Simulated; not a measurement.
# C on a Ir(100) slab cut from the Fm-3m phase: an adsorbate along a line and in height, part 3 of 4

How does the energy of C on a Ir(100) slab cut from the Fm-3m phase (3 atoms of substrate and one adsorbate in a 1 × 1 cell) change over two coordinates at once? A grid of runs gives the map.

DFT LDA, scalar-relativistic, plane waves, PAW. Earlier steps stand in the parts before.

## 6. Setting up the map

Atoms count from 1 in the order of the input.

C is moved along a line over the surface and along the normal, above a rigid substrate.

The axes are (1) position of C4 along the first surface vector, from above Ir3: 6 values from 0.00 to 2.25 Å, periodic; (2) height of C4 above the plane of Ir3: 7 values from 1.27 to 3.93 Å.

Nothing else is relaxed. Points are written as (first, second).

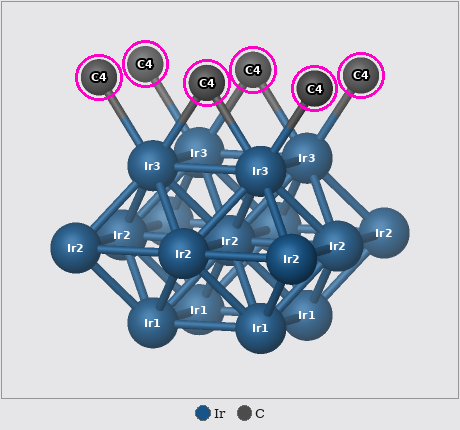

The geometry at (1.35 Å, 1.98 Å). Rings mark the moved atoms.

Of the runs on the grid, 7 are shown in the steps below; the others differ only in the two coordinates.

## 7. Point (1.35 Å, 1.27 Å)

Input file input.yaml:

```yaml
crystal:
  lattice:
    - [2.6946510889, 0.0, 0.0]
    - [0.0, 2.6946510889, 0.0]
    - [0.0, 0.0, 20.6339620658]
  atoms:
    - { symbol: Ir, position: [0.5, 0.5, 0.1938551591] }
    - { symbol: Ir, position: [0.0, 0.0, 0.2819107364] }
    - { symbol: Ir, position: [0.5, 0.5, 0.3699707328] }
    - { symbol: C, position: [1.0, 0.5, 0.4315197458], spin: 2.0 }
basis:
  ecutwfc: 420
kpoints:
  mp_grid: { grid: [10, 10, 1] }
hamiltonian:
  xc: lda
  pseudopotentials: { kind: paw, paw: { folder: soft_1 } }
scf:
  occupations: { method: gaussian, width: 0.1 }
output:
  forces: true
  eigenvalues: true
  populations: true
magnetization:
  spin_polarized: true
efield:
  axis: 3
  dipole_correction: true
  ramp_width: 0.04
```

On the command line:

```
> dft run input.yaml --threads 1 --pin off --max-ram 3072MiB --backend cpu --events-out ev --progress --plain --runs-dir out
```

The program printed (excerpt; [...] marks lines left out):

```text
Warning: <dir> the record states the generating functional pbe (its physics header spells it `PBE`), which answers neither for hamiltonian.xc's functional nor for the lda family's — results may be inconsistent (PPs are generated against a specific XC)
[...]
Warning: RAYON_NUM_THREADS=1 ignored (pool sized by the plan → 1); use --threads N
[...]
Pseudopotentials: kind: paw
Pseudopotential: Ir, paw, valence charge 17, recommended cutoff 420 eV (normal), <dir>
Pseudopotential: C, paw, valence charge 4, recommended cutoff 420 eV (normal), <dir>
Functional definition: SPW92
[...]
Crystal: 4 atoms, lattice volume = 149.826 Å³
Basis set: ecut = 420 eV, 2953 PW (Γ)
[...]
WARN: the starting moments were not kept: the SCF closed with an absolute magnetisation of 5.5e-6 μB, where they sum to 2 μB in size (1 site). That is at most 0.1 of that sum. Measured as dr2_m measures the in/out step, that magnetisation stands 5.8e-12 eV from none, at or under the [...]
Work function:   Φ+ = 6.1615 eV   Φ− = 5.9880 eV
Levels:          The Fermi level and band energies are counted from a zero that moves with the ramp; work functions are not
[...]
--- Forces (eV/Å), atoms counted from 1 ---
  atom   1  Ir     0.00000000     0.00000000    -0.01501989
  atom   2  Ir     0.00000000     0.00000000    -3.02827224
  atom   3  Ir     0.00000000     0.00000000     2.63255469
  atom   4  C      0.00000000     0.00000000     0.41090761
[...]
--- Band table (eV; the first three rows and the last of 72) ---
[...]
--- Löwdin populations: 4 sites ---
  site symbol       q [e]    m [muB]
     0     Ir     16.8548    -0.0000
     1     Ir     16.8218     0.0000
     2     Ir     16.4055     0.0000
     3      C      4.3757    -0.0000
  spilling = 0.009858 (of n_electrons = 55.000000)
```

Wall time 63 s (1 thread of Arm Neoverse V1, shared host); peak memory 0.48 GiB.

This gives work function 6.16 eV (top face), 5.99 eV (bottom face); dipole along +c -0.007 e·Å per cell.

## 8. The run at (1.35 Å, 1.98 Å)

Edit input.yaml of step 7 so:

```diff
@@ -9,3 +9,3 @@
     - { symbol: Ir, position: [0.5, 0.5, 0.3699707328] }
-    - { symbol: C, position: [1.0, 0.5, 0.4315197458], spin: 2.0 }
+    - { symbol: C, position: [1.0, 0.5, 0.4659290366], spin: 2.0 }
 basis:
```

On the command line:

```
> dft run input.yaml --threads 1 --pin off --max-ram 3072MiB --backend cpu --events-out ev --progress --plain --runs-dir out
```

The program printed:

```text
[... 45 lines left out ...]
SCF 1 converged in 14 iterations: F = -35229.315665 eV  dr2 = 1.21e-10
WARN: the starting moments were not kept: the SCF closed with an absolute magnetisation of 5.9e-6 μB, where they sum to 2 μB in size (1 site). That is at most 0.1 of that sum. Measured as dr2_m measures the in/out step, that magnetisation stands 5.8e-12 eV from none, at or under the dr2_threshold of 1.0e-7 eV: it is no larger than a step whose dr2_m would equal this threshold. The system may hold no moment; this SCF shows only that its start led to no more than that. To try another start: raise the starting moments (crystal.atoms[].spin, magnetization.per_species, magnetization.initial_magnetization, or on a non-collinear deck that types none of these the spinor_matrix: blocks that start its atoms; where the total moment is fixed, keep their sum and leave initial_magnetization as it is; typed ones take the place of any that the run laid by itself, positive ones on a crystal's lanthanoids without a Hubbard term where scf.initial_density.shell_occupations: [] is typed) or, if the notice of its spin-set hold's release reads "site moments contracting" or "site moments show no strong build", lengthen the hold (scf.mixing.spin_hold: { on: { confirm: 4 } }). Each may lead to a state that holds a moment. A second SCF, from the converged charge density, with the starting moments and any scf.initial_density.shell_occupations laid on it anew, would have followed, and was not run: the deck does not ask for one (magnetization.retry_lost_moments is false, the default). To let it run, set magnetization.retry_lost_moments: true and run the deck again, where that key's refused combinations let it; where memory then withholds it, that run's warning says so.
SCF converged after 14 iterations
Magnetization: -0.0000 μB (27.5000 up, 27.5000 down)
Absolute magnetization: 0.0000 μB (∫|ρ↑−ρ↓|, with the PAW one-centre terms)
Spin contamination: 0.0000 ħ² per cell (⟨S²⟩ above its minimum at these occupations)
Per-site moments (μB) at R_I (Å): [(-2.942525868969189e-6, 1.0860449472819032), (-8.341914103115866e-8, 1.0860449472819032), (1.1636422743012572e-6, 0.9879083166784535), (-2.1883754281126655e-7, 0.9879083166784535)]
Free energy (F): -35229.315665 eV
Harris-Foulkes:  -35229.315665 eV  (|F-HF|=4.37e-11)
Internal energy: -35229.292701 eV  (E = F + TS)
E sigma→0 (E₀):  -35229.304183 eV
Entropy (-TS):   -0.022963 eV (-5.741 meV/atom)
Fermi energy:    3.301937 eV
Dipole field:    D = -0.057318 V/Å  (p = -0.047459 e·Å, saw-weighted, corrected)
Work function:   Φ+ = 7.1012 eV   Φ− = 5.9185 eV
Levels:          The Fermi level and band energies are counted from a zero that moves with the ramp; work functions are not
--- Per-component energies (eV) ---
  E_band       = -1388.892714
  E_kinetic    = 1689.669913
  E_local      = -67735.729847  (includes V_loc(G=0)·N_el)
  E_nonlocal   = 618.937036
  E_hartree    = 32862.895014
  E_xc         = -727.368748
  E_vxc        = -818.909656  (∫ρ·V_xc dr)
  E_paw        = -27073.173521  (= ΣΔE_a)
  E_vpaw       = -866.401076  (= ΣTr[D̂ρ^β])
  E_aug_tail   = 0.000999  (compensation charges beyond the density's cutoff)
  E_efield     = 0.001360  (sawtooth field / dipole correction)
  E_vefield    = -2.247733  (∫n·V_field dr)
  E_ewald      = 25134.177212
  E_core_change = 1.297882  (= ΣΔE_core)
  E_smearing   = -0.022963  (= −TS)
  E_closure    = 0.000000  (closes the sum)
  Σ components = -35229.315665   (vs F -35229.315665, Δ=0.00e0)
--- Forces (eV/Å), atoms counted from 1 ---
  atom   1  Ir     0.00000000     0.00000000    -0.13850694
  atom   2  Ir     0.00000000     0.00000000    -0.66650949
  atom   3  Ir     0.00000000     0.00000000     4.17487241
  atom   4  C      0.00000000     0.00000000    -3.36972585
  max |Σ_I F_I| component: 1.30e-4 eV/Å
--- Band table (eV; the first three rows and the last of 72) ---
  k-point 0 ↑: bands = ["-89.9175", "-89.4842", "-88.8890", "-46.8321", "-46.4859", "-46.4771", "-46.1735", "-46.0090", "-45.9027", "-45.4870", "-45.4526", "-45.4471", "-7.9653", "-6.4934", "-4.3158", "-4.0155", "-3.8398", "-2.1977", "-0.8016", "-0.2712", "-0.2075", "0.8581", "1.8851", "1.8889", "2.0872", "2.1349", "2.2023", "3.6283", "4.1015", "4.2448", "4.4186", "4.4837", "6.4127", "6.5907", "9.1031"]
  k-point 1 ↑: bands = ["-89.9148", "-89.4822", "-88.8868", "-46.8243", "-46.5371", "-46.4790", "-46.1626", "-46.0075", "-45.9444", "-45.4914", "-45.4796", "-45.4501", "-7.7799", "-6.2744", "-4.1204", "-3.7812", "-3.6425", "-2.0533", "-0.6891", "-0.3533", "-0.2299", "0.9649", "1.2682", "1.3834", "1.9612", "2.4916", "2.7108", "3.1704", "3.2014", "4.1739", "4.3768", "5.5358", "6.1627", "6.6452", "9.3185"]
  k-point 2 ↑: bands = ["-89.9078", "-89.4768", "-88.8810", "-46.8080", "-46.6755", "-46.4605", "-46.1539", "-46.0458", "-46.0040", "-45.5934", "-45.4735", "-45.4436", "-7.2957", "-5.6930", "-3.7450", "-3.4564", "-2.9699", "-1.3656", "-0.6444", "-0.2166", "-0.1524", "0.4406", "0.6717", "1.0206", "1.8619", "2.3494", "2.5024", "2.5787", "3.6438", "3.8105", "4.5357", "4.7933", "6.7680", "7.1746", "9.9363"]
  k-point 35 ↓: bands = ["-89.8650", "-89.4385", "-88.8415", "-46.9317", "-46.9263", "-46.5950", "-46.3878", "-46.2816", "-46.1788", "-45.8397", "-45.8341", "-45.4520", "-4.4866", "-4.4746", "-3.8500", "-3.5818", "-3.0791", "-2.3792", "-0.7697", "-0.3688", "0.3885", "2.3013", "2.6749", "2.9590", "3.1540", "3.6581", "4.6637", "4.7580", "5.1504", "5.2833", "5.6452", "6.9806", "8.7942", "11.4642", "12.5661"]
--- Löwdin populations: 4 sites ---
  site symbol       q [e]    m [muB]
     0     Ir     16.8728    -0.0000
     1     Ir     16.7336    -0.0000
     2     Ir     16.6021     0.0000
     3      C      4.2509    -0.0000
  spilling = 0.009828 (of n_electrons = 55.000000)
```

Run time: 60 s. Hardware: 1 thread of Arm Neoverse V1, shared host; peak memory 0.47 GiB.

This gives work function 7.10 eV (top face), 5.92 eV (bottom face); dipole along +c -0.047 e·Å per cell.

## 9. The run at (1.35 Å, 2.73 Å)

Edit input.yaml of step 8 so:

```diff
@@ -9,3 +9,3 @@
     - { symbol: Ir, position: [0.5, 0.5, 0.3699707328] }
-    - { symbol: C, position: [1.0, 0.5, 0.4659290366], spin: 2.0 }
+    - { symbol: C, position: [1.0, 0.5, 0.5022768789], spin: 2.0 }
 basis:
```

On the command line:

```
> dft run input.yaml --threads 1 --pin off --max-ram 3072MiB --backend cpu --events-out ev --progress --plain --runs-dir out
```

The program printed (excerpt; [...] marks lines left out):

```text
Warning: <dir> the record states the generating functional pbe (its physics header spells it `PBE`), which answers neither for hamiltonian.xc's functional nor for the lda family's — results may be inconsistent (PPs are generated against a specific XC)
[...]
Warning: RAYON_NUM_THREADS=1 ignored (pool sized by the plan → 1); use --threads N
[...]
[... 4 set-up lines as earlier in the session ...]
[...]
Crystal: 4 atoms, lattice volume = 149.826 Å³
Basis set: ecut = 420 eV, 2953 PW (Γ)
[...]
WARN: the starting moments were not kept: the SCF closed with an absolute magnetisation of 1.1e-5 μB, where they sum to 2 μB in size (1 site). That is at most 0.1 of that sum. Measured as dr2_m measures the in/out step, that magnetisation stands 1.6e-11 eV from none, at or under the [...]
Work function:   Φ+ = 6.4269 eV   Φ− = 5.6278 eV
Levels:          The Fermi level and band energies are counted from a zero that moves with the ramp; work functions are not
[...]
--- Forces (eV/Å), atoms counted from 1 ---
  atom   1  Ir     0.00000000     0.00000000    -0.15362625
  atom   2  Ir     0.00000000     0.00000000     0.10761678
  atom   3  Ir     0.00000000     0.00000000     1.82399031
  atom   4  C      0.00000000     0.00000000    -1.77787560
[...]
--- Band table (eV; the first three rows and the last of 72) ---
[...]
--- Löwdin populations: 4 sites ---
  site symbol       q [e]    m [muB]
     0     Ir     16.8953     0.0000
     1     Ir     16.7063     0.0000
     2     Ir     16.7316    -0.0000
     3      C      4.1320     0.0000
  spilling = 0.009723 (of n_electrons = 55.000000)
```

It took 57 s on 1 thread of Arm Neoverse V1, shared host; peak memory 0.48 GiB.

This gives work function 6.43 eV (top face), 5.63 eV (bottom face); dipole along +c -0.032 e·Å per cell.

## 10. The run at (1.35 Å, 3.93 Å)

Edit input.yaml of step 9 so:

```diff
@@ -9,3 +9,3 @@
     - { symbol: Ir, position: [0.5, 0.5, 0.3699707328] }
-    - { symbol: C, position: [1.0, 0.5, 0.5022768789], spin: 2.0 }
+    - { symbol: C, position: [1.0, 0.5, 0.5604334266], spin: 2.0 }
 basis:
```

On the command line:

```
> dft run input.yaml --threads 1 --pin off --max-ram 3072MiB --backend cpu --events-out ev --progress --plain --runs-dir out
```

The program printed:

```text
[... 60 lines left out ...]
SCF 1 converged in 23 iterations: F = -35226.333454 eV  dr2 = 5.76e-12
SCF converged after 23 iterations
an eigenvalue changed by more than its tolerance at an iteration that met the thresholds in force, so the SCF went on 5 times, its first undamped step at iteration 18: the last check found none over its tolerance
Magnetization: 0.1750 μB (27.5875 up, 27.4125 down)
Absolute magnetization: 0.1784 μB (∫|ρ↑−ρ↓|, with the PAW one-centre terms)
Spin contamination: 0.0222 ħ² per cell (⟨S²⟩ above its minimum at these occupations)
Per-site moments (μB) at R_I (Å): [(0.004207344613770254, 1.0860449472819032), (0.006796702990834774, 1.0860449472819032), (0.004428114989118468, 1.0860709047164416), (0.1230999602715496, 1.11154357417125)]
Free energy (F): -35226.333454 eV
Harris-Foulkes:  -35226.333454 eV  (|F-HF|=2.91e-11)
Internal energy: -35226.308499 eV  (E = F + TS)
E sigma→0 (E₀):  -35226.320976 eV
Entropy (-TS):   -0.024954 eV (-6.239 meV/atom)
Fermi energy:    3.625493 eV
Dipole field:    D = -0.026849 V/Å  (p = -0.022231 e·Å, saw-weighted, corrected)
Work function:   Φ+ = 6.2519 eV   Φ− = 5.6979 eV
Levels:          The Fermi level and band energies are counted from a zero that moves with the ramp; work functions are not
--- Per-component energies (eV) ---
  E_band       = -1359.633227
  E_kinetic    = 1685.653139
  E_local      = -62433.406779  (includes V_loc(G=0)·N_el)
  E_nonlocal   = 620.111514
  E_hartree    = 30225.732538
  E_xc         = -724.036654
  E_vxc        = -814.538464  (∫ρ·V_xc dr)
  E_paw        = -27073.239199  (= ΣΔE_a)
  E_vpaw       = -866.635511  (= ΣTr[D̂ρ^β])
  E_aug_tail   = 0.001005  (compensation charges beyond the density's cutoff)
  E_efield     = 0.000298  (sawtooth field / dipole correction)
  E_vefield    = -2.283921  (∫n·V_field dr)
  E_ewald      = 22471.577756
  E_core_change = 1.297882  (= ΣΔE_core)
  E_smearing   = -0.024954  (= −TS)
  E_closure    = 0.000000  (closes the sum)
  Σ components = -35226.333454   (vs F -35226.333454, Δ=0.00e0)
--- Forces (eV/Å), atoms counted from 1 ---
  atom   1  Ir     0.00000000     0.00000000     0.02503512
  atom   2  Ir     0.00000000     0.00000000    -0.01077678
  atom   3  Ir     0.00000000     0.00000000     0.26876919
  atom   4  C      0.00000000     0.00000000    -0.28322778
  max |Σ_I F_I| component: 2.00e-4 eV/Å
--- Band table (eV; the first three rows and the last of 72) ---
  k-point 0 ↑: bands = ["-89.5693", "-88.7081", "-88.6488", "-46.4116", "-46.1385", "-46.1376", "-45.3905", "-45.2551", "-45.2407", "-45.2388", "-45.1772", "-45.1763", "-6.5872", "-5.9749", "-3.8735", "-3.6204", "-3.5760", "-1.6256", "-0.3349", "0.2403", "0.2404", "1.2172", "2.1902", "2.5888", "2.5889", "2.6660", "2.6667", "3.4741", "4.1483", "4.8096", "4.8100", "4.8106", "5.7057", "6.5993", "6.6012"]
  k-point 1 ↑: bands = ["-89.5667", "-88.7059", "-88.6466", "-46.4051", "-46.1922", "-46.1316", "-45.3772", "-45.2964", "-45.2468", "-45.2378", "-45.2128", "-45.1752", "-6.3081", "-5.8459", "-3.6698", "-3.4185", "-3.3450", "-1.5074", "-0.1868", "0.0550", "0.2766", "1.4567", "1.7911", "1.9216", "2.2961", "2.7879", "3.1104", "3.6587", "3.7645", "4.2769", "4.5990", "4.9934", "6.0542", "6.6487", "7.0092"]
  k-point 2 ↑: bands = ["-89.5600", "-88.7001", "-88.6408", "-46.3912", "-46.3255", "-46.1158", "-45.3962", "-45.3692", "-45.3084", "-45.2507", "-45.2304", "-45.1698", "-5.5824", "-5.4720", "-3.3104", "-3.2009", "-2.5395", "-0.8896", "-0.0644", "0.1750", "0.3391", "1.0832", "1.1489", "1.4879", "2.4493", "2.6649", "3.0966", "3.2168", "3.3308", "4.3600", "4.7496", "5.0658", "5.3670", "6.7807", "8.5559"]
  k-point 35 ↓: bands = ["-89.5143", "-88.6585", "-88.5996", "-46.5714", "-46.5705", "-46.2051", "-45.6338", "-45.6321", "-45.5531", "-45.5521", "-45.3146", "-45.2606", "-4.0533", "-3.2960", "-3.1388", "-3.1378", "-2.1955", "-1.8488", "-0.2764", "-0.2753", "2.7202", "3.0851", "3.0869", "3.4764", "3.4812", "3.8784", "4.2527", "5.0221", "5.3660", "5.8818", "5.9310", "7.5673", "7.5758", "12.1853", "12.2148"]
--- Löwdin populations: 4 sites ---
  site symbol       q [e]    m [muB]
     0     Ir     16.8796     0.0062
     1     Ir     16.7097     0.0073
     2     Ir     16.8464     0.0044
     3      C      4.0310     0.1568
  spilling = 0.009696 (of n_electrons = 55.000000)
```

Run time: 92 s. Hardware: 1 thread of Arm Neoverse V1, shared host; peak memory 0.49 GiB.

This gives work function 6.25 eV (top face), 5.70 eV (bottom face); dipole along +c -0.022 e·Å per cell.

## 11. Point (1.35 Å, 1.62 Å)

Edit input.yaml of step 10 so:

```diff
@@ -9,3 +9,3 @@
     - { symbol: Ir, position: [0.5, 0.5, 0.3699707328] }
-    - { symbol: C, position: [1.0, 0.5, 0.5604334266], spin: 2.0 }
+    - { symbol: C, position: [1.0, 0.5, 0.4484820722], spin: 2.0 }
 basis:
```

On the command line:

```
> dft run input.yaml --threads 1 --pin off --max-ram 3072MiB --backend cpu --events-out ev --progress --plain --runs-dir out
```

The program printed (excerpt; [...] marks lines left out):

```text
Warning: <dir> the record states the generating functional pbe (its physics header spells it `PBE`), which answers neither for hamiltonian.xc's functional nor for the lda family's — results may be inconsistent (PPs are generated against a specific XC)
[...]
Warning: RAYON_NUM_THREADS=1 ignored (pool sized by the plan → 1); use --threads N
[...]
[... 4 set-up lines as earlier in the session ...]
[...]
Crystal: 4 atoms, lattice volume = 149.826 Å³
Basis set: ecut = 420 eV, 2953 PW (Γ)
[...]
WARN: the starting moments were not kept: the SCF closed with an absolute magnetisation of 1.0e-5 μB, where they sum to 2 μB in size (1 site). That is at most 0.1 of that sum. Measured as dr2_m measures the in/out step, that magnetisation stands 2.1e-11 eV from none, at or under the [...]
Work function:   Φ+ = 7.3550 eV   Φ− = 6.0098 eV
Levels:          The Fermi level and band energies are counted from a zero that moves with the ramp; work functions are not
[...]
--- Forces (eV/Å), atoms counted from 1 ---
  atom   1  Ir     0.00000000     0.00000000    -0.02136702
  atom   2  Ir     0.00000000     0.00000000    -1.82703474
  atom   3  Ir     0.00000000     0.00000000     4.72992891
  atom   4  C      0.00000000     0.00000000    -2.88162244
[...]
--- Band table (eV; the first three rows and the last of 72) ---
[...]
--- Löwdin populations: 4 sites ---
  site symbol       q [e]    m [muB]
     0     Ir     16.8572     0.0000
     1     Ir     16.7769    -0.0000
     2     Ir     16.5133    -0.0000
     3      C      4.3114    -0.0000
  spilling = 0.009840 (of n_electrons = 55.000000)
```

Wall time 57 s (1 thread of Arm Neoverse V1, shared host); peak memory 0.48 GiB.

From the log: work function 7.36 eV (top face), 6.01 eV (bottom face); dipole along +c -0.054 e·Å per cell.

## 12. Grid point (1.35 Å, 2.33 Å)

Edit input.yaml of step 11 so:

```diff
@@ -9,3 +9,3 @@
     - { symbol: Ir, position: [0.5, 0.5, 0.3699707328] }
-    - { symbol: C, position: [1.0, 0.5, 0.4484820722], spin: 2.0 }
+    - { symbol: C, position: [1.0, 0.5, 0.482891363], spin: 2.0 }
 basis:
```

On the command line:

```
> dft run input.yaml --threads 1 --pin off --max-ram 3072MiB --backend cpu --events-out ev --progress --plain --runs-dir out
```

The program printed (excerpt; [...] marks lines left out):

```text
Warning: <dir> the record states the generating functional pbe (its physics header spells it `PBE`), which answers neither for hamiltonian.xc's functional nor for the lda family's — results may be inconsistent (PPs are generated against a specific XC)
[...]
Warning: RAYON_NUM_THREADS=1 ignored (pool sized by the plan → 1); use --threads N
[...]
[... 4 set-up lines as earlier in the session ...]
[...]
Crystal: 4 atoms, lattice volume = 149.826 Å³
Basis set: ecut = 420 eV, 2953 PW (Γ)
[...]
WARN: the starting moments were not kept: the SCF closed with an absolute magnetisation of 1.3e-5 μB, where they sum to 2 μB in size (1 site). That is at most 0.1 of that sum. Measured as dr2_m measures the in/out step, that magnetisation stands 2.5e-11 eV from none, at or under the [...]
Work function:   Φ+ = 6.7232 eV   Φ− = 5.7349 eV
Levels:          The Fermi level and band energies are counted from a zero that moves with the ramp; work functions are not
[...]
--- Forces (eV/Å), atoms counted from 1 ---
  atom   1  Ir     0.00000000     0.00000000    -0.22199135
  atom   2  Ir     0.00000000     0.00000000    -0.02724587
  atom   3  Ir     0.00000000     0.00000000     2.85631268
  atom   4  C      0.00000000     0.00000000    -2.60715405
[...]
--- Band table (eV; the first three rows and the last of 72) ---
[...]
--- Löwdin populations: 4 sites ---
  site symbol       q [e]    m [muB]
     0     Ir     16.8879     0.0000
     1     Ir     16.7131     0.0000
     2     Ir     16.6654     0.0000
     3      C      4.1915    -0.0000
  spilling = 0.009855 (of n_electrons = 55.000000)
```

Wall time 56 s (1 thread of Arm Neoverse V1, shared host); peak memory 0.48 GiB.

Read from this run: work function 6.72 eV (top face), 5.73 eV (bottom face); dipole along +c -0.040 e·Å per cell.

(Continued in part 4 of 4.)
